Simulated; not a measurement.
# SiO2 (P3_221): relaxation of cell and ions

What cell does SiO2 (P3_221) relax to? The task is a relaxation of cell and ions, for SiO2 (P3_221).

Program: an electronic-structure code through its Python package. Level of theory: DFT PBE, plane waves, PAW. These are calculated values, not measurements.

## (1) Starting point

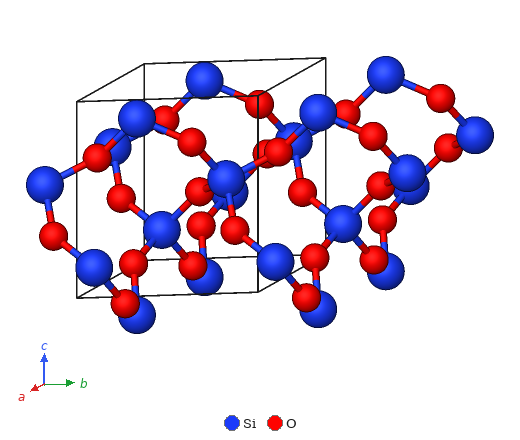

The starting structure, viewed slightly off an axis; silicon blue, oxygen red. 2×2×1 cells are drawn. Atoms on cell faces are repeated.

Input file sio2.cif:

```cif
data_SiO2
_cell_length_a 4.916360
_cell_length_b 4.916360
_cell_length_c 5.408400
_cell_angle_alpha 90.00000
_cell_angle_beta 90.00000
_cell_angle_gamma 120.00000
_symmetry_space_group_name_H-M 'P 1'
_symmetry_Int_Tables_number 1
loop_
_symmetry_equiv_pos_as_xyz
'x, y, z'
loop_
_atom_site_label
_atom_site_type_symbol
_atom_site_fract_x
_atom_site_fract_y
_atom_site_fract_z
Si1 Si    0.469730    0.000000    0.666667
Si2 Si    0.000000    0.469730    0.333333
Si3 Si    0.530270    0.530270    0.000000
O4 O    0.413540    0.267580    0.785580
O5 O    0.732420    0.145960    0.452247
O6 O    0.854040    0.586460    0.118913
O7 O    0.267580    0.413540    0.214420
O8 O    0.145960    0.732420    0.547753
O9 O    0.586460    0.854040    0.881087
```

## (2) Script

File sio2_vcrelax.py:

```python
"""Cell relaxation of SiO2."""

import dft as az
from ase import Atoms
from ase.io import read
from ase.neighborlist import neighbor_list
import numpy as np

def edges_and_angles(cell):
    cell = np.asarray(cell)
    a, b, c = np.linalg.norm(cell, axis=1)
    cosines = cell[1] @ cell[2] / (b * c), cell[0] @ cell[2] / (a * c), cell[0] @ cell[1] / (a * b)
    return (a, b, c, *np.degrees(np.arccos(cosines)))

atoms = read("sio2.cif")
xtal = az.Crystal.from_ase(atoms)

# a pressure is positive in compression
base = (
    xtal.calculation()
    .functional("PBE")
    .basis(470)
    .kpoints(spacing=0.37)
    .occupations("fermi_dirac", width=20 * az.meV)
    .scf(tolerance=1e-08)
    .relax(force_tolerance=0.005, max_steps=60, pressure=2, stress_tolerance=0.05)
)
steps = []


def follow(event):
    if event["event"] != "relax_step":
        return
    row = event["data"]
    steps.append(row)
    print(f"step {row['step']:3d}  E = {row['lagrangian_ev']:.5f} eV  largest force component = {row['allowed_force_max_ev_ang']:.4f} eV/A  P = {row['pressure_gpa']:.3f} GPa")


result = base.session().plan(threads=1).execute(on_event=follow)
data = result.report

first, last = steps[0], steps[-1]
symbols = [site.symbol for site in result.lattice.sites]
print(f"energy gained {first['lagrangian_ev'] - last['lagrangian_ev']:.4f} eV in {len(steps) - 1} steps")
for label, vectors in (("before", first["cell_ang"]), ("after", result.lattice.cell_ang)):
    print(label, "a b c (A) {:.4f} {:.4f} {:.4f}  angles {:.2f} {:.2f} {:.2f}".format(*edges_and_angles(vectors)), f" V = {abs(np.linalg.det(vectors)):.3f} A^3")
print("final stress xx yy zz (GPa, compression positive):", np.round(np.diag(data["stress_gpa"]), 3) + 0.0)

print("relaxed fractional positions")
for site in result.lattice.sites:
    print(f"  {site.symbol:2s}", " ".join(f"{v % 1:8.5f}" for v in np.round(site.position_frac, 5)))

final = Atoms(symbols, positions=last["positions_ang"], cell=result.lattice.cell_ang, pbc=True)
i, j, d = neighbor_list("ijd", final, 4.5)
print("neighbours within 1.2 times the shortest distance of each atom (A)")
for atom in range(len(final)):
    near = [m for m in np.argsort(d) if i[m] == atom]
    shell = [m for m in near if d[m] < 1.2 * d[near[0]]]
    print(f"{symbols[atom]}{atom} ({len(shell)}):", ", ".join(f"{symbols[j[m]]} {d[m]:.3f}" for m in shell))

print("%-22s %14.5f eV" % ("F = E - TS", data["free_energy_ev"]))
print("%-22s %14.5f eV" % ("E", data["internal_energy_ev"]))
print("%-22s %14.5f eV" % ("Harris-Foulkes", data["harris_foulkes_ev"]))
print("%-22s %14.5f eV" % ("Fermi level", data["fermi_energy_ev"]))
```

## (3) The input behind the calls

The package turns the script's settings into the engine's input:

```yaml
crystal:
  lattice:
    - [4.91636, 0.0, 0.0]
    - [-2.458179999999999, 4.257692654149663, 0.0]
    - [0.0, 0.0, 5.4084]
  atoms:
    - { symbol: Si, position: [0.46973, 0.0, 0.666667] }
    - { symbol: Si, position: [4.0735932551881806e-17, 0.46973000000000004, 0.333333] }
    - { symbol: Si, position: [0.5302700000000001, 0.5302700000000001, 0.0] }
    - { symbol: O, position: [0.4135400000000001, 0.26758, 0.7855800000000001] }
    - { symbol: O, position: [0.73242, 0.14596, 0.452247] }
    - { symbol: O, position: [0.85404, 0.58646, 0.11891299999999999] }
    - { symbol: O, position: [0.26758, 0.41354, 0.21442] }
    - { symbol: O, position: [0.14596, 0.73242, 0.547753] }
    - { symbol: O, position: [0.58646, 0.85404, 0.881087] }
basis:
  ecutwfc: 470.0
kpoints:
  mp_grid:
    kspacing: 0.37
hamiltonian:
  xc: pbe
scf:
  convergence:
    dr2_threshold: 1.0e-08
  occupations:
    method: fermi_dirac
    width: 0.02
relax:
  f_tol: 0.005
  max_steps: 60
  cell:
    p_target: 2.0
    stress_tol: 0.05
```

## (4) Running it

Command:

```
python sio2_vcrelax.py
```

The log of the run:

```text
DeckWarning: the atoms were moved onto the symmetric positions of the space group found under crystal.symmetry.tolerance 1.0e-5 (fractional; no operation is sought that the atoms, as they stand in a round, miss by more than twice it, and no atom is moved by [...]
DeckWarning: relax.cell: scf.convergence.dr2_threshold = 1e-8 eV is looser than the 9e-10 eV advised for a relaxation that steers and ends on the stress (1e-10 eV for each atom of the cell: 9). What an SCF threshold leaves in a stress goes as its square root, [...]
step   1  E = -5322.15437 eV  largest force component = 0.3289 eV/A  P = 6.924 GPa
step   2  E = -5322.20044 eV  largest force component = 0.2082 eV/A  P = 4.586 GPa
step   3  E = -5322.23003 eV  largest force component = 0.0650 eV/A  P = 2.049 GPa
step   4  E = -5322.21555 eV  largest force component = 0.0148 eV/A  P = 1.972 GPa
step   5  E = -5322.21310 eV  largest force component = 0.0029 eV/A  P = 2.002 GPa
step   6  E = -5322.21331 eV  largest force component = 0.0029 eV/A  P = 2.009 GPa
energy gained 0.0589 eV in 5 steps
before a b c (A) 4.9164 4.9164 5.4084  angles 90.00 90.00 120.00  V = 113.211 A^3
after a b c (A) 4.9239 4.9239 5.4276  angles 90.00 90.00 120.00  V = 113.960 A^3
final stress xx yy zz (GPa, compression positive): [2.008 2.008 2.011]
relaxed fractional positions
  Si  0.46699  0.00000  0.66667
  Si  0.00000  0.46699  0.33333
  Si  0.53301  0.53301  0.00000
  O   0.41057  0.27252  0.78091
  O   0.72748  0.13806  0.44758
  O   0.86194  0.58943  0.11425
  O   0.27252  0.41057  0.21909
  O   0.13806  0.72748  0.55242
  O   0.58943  0.86194  0.88575
neighbours within 1.2 times the shortest distance of each atom (A)
Si0 (4): O 1.623, O 1.623, O 1.628, O 1.628
Si1 (4): O 1.623, O 1.623, O 1.628, O 1.628
Si2 (4): O 1.623, O 1.623, O 1.628, O 1.628
O3 (2): Si 1.623, Si 1.628
O4 (2): Si 1.623, Si 1.628
O5 (2): Si 1.623, Si 1.628
O6 (2): Si 1.623, Si 1.628
O7 (2): Si 1.623, Si 1.628
O8 (2): Si 1.623, Si 1.628
F = E - TS                -5322.21331 eV
E                         -5322.21331 eV
Harris-Foulkes            -5322.21331 eV
Fermi level                   5.40980 eV
```

(Warnings from the package without file and line, shortened.)

It took 27 s on 1 thread of Arm Neoverse V1, shared host; peak memory 0.46 GiB.

Lines on the test bed's own set-up are left out of the output.

A comment line of the script is reworded here; the code is as run.

## (5) The run's own record

The report of the run holds:

```
                                                                  item        value
                                                     SCF cycles in all           35
                                                       k-points solved           13
                                                           plane waves         2581
                                                                 bands           33
                                                     valence electrons           48
                                                      free energy (eV)  -5322.21331
                                                      Fermi level (eV)        5.410
lowest empty less highest filled level on the mesh, by band count (eV)        5.852
                              pressure (GPa; positive when compressed)         2.01
```

## (6) The relaxation, step by step

Step by step:

| step | E - E(step 1) (eV/cell) | largest force component (eV/Å) | pressure (GPa) | volume (Å³) |
| --- | --- | --- | --- | --- |
| 1 | 0.0000 | 0.3289 | 6.92 | 113.21 |
| 2 | -0.0461 | 0.2082 | 4.59 | 114.46 |
| 3 | -0.0757 | 0.0650 | 2.05 | 115.77 |
| 4 | -0.0612 | 0.0148 | 1.97 | 114.17 |
| 5 | -0.0587 | 0.0029 | 2.00 | 113.96 |
| 6 | -0.0589 | 0.0029 | 2.01 | 113.96 |

Step 1 is the start. Step 6 repeats the geometry before it on a plane-wave basis chosen anew for that cell, so its energy need not be comparable with the rows above.

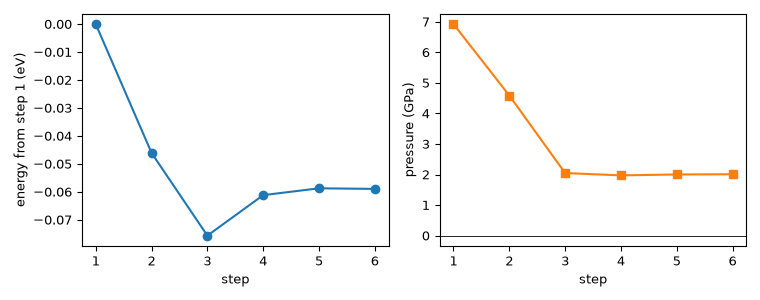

Energy and pressure along the relaxation.

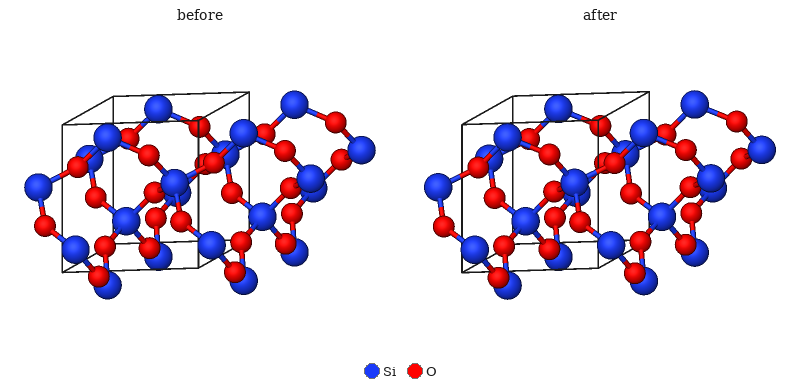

The structure before (left) and after (right) the relaxation, drawn at the same scale. The change is too small to see at this scale.

«Before» is this run's own start.

|  | before | after | change |
| --- | --- | --- | --- |
| a (Å) | 4.916 | 4.924 | +0.2 % |
| b (Å) | 4.916 | 4.924 | +0.2 % |
| c (Å) | 5.408 | 5.428 | +0.4 % |
| volume (Å³/atom) | 12.58 | 12.66 | +0.7 % |
| shortest distance (Å) | 1.607 | 1.623 | +1.0 % |
| space group (0.01 Å) | P3_221 | P3_221 | same |

The run keeps the 6 symmetry operations of the start, so it could not have lowered the symmetry.

Under a set pressure the enthalpy E + pV is minimised, so E itself may rise.

## (7) What came out

| quantity | value |
| --- | --- |
| free energy | -5322.2133 eV (-591.3570 eV/atom) |
| moves of the relaxation | 4 |
| last largest force component | 0.0029 eV/Å |
| relaxed conventional cell | a = 4.924 Å, b = 4.924 Å, c = 5.428 Å, α = 90.00°, β = 90.00°, γ = 120.00° |
| space group at the end | P3_221 |

**Reading.** The volume grew by 0.7 % over 4 moves under the 2 GPa asked, and the space group stayed P3_221. Notes:
- Part of the cell is held or a pressure is applied, so the end point needn't be the zero-pressure lattice.
- At a fixed pressure a relaxation lowers the enthalpy F + PV, while F alone can rise.
- The zero of the levels is a convention of the potentials, so an absolute Fermi energy is no work function.
- Energies along a relaxation are free energies. Rows at an unchanged volume are solved on a plane-wave basis chosen afresh for that cell, so the energy jumps there and such rows are no steps of the walk.
- Symmetry holds the cell in this phase, whether or not it is the stable one at this pressure.
- In a crystal with a gap the Fermi level's place inside it depends on smearing and mesh.
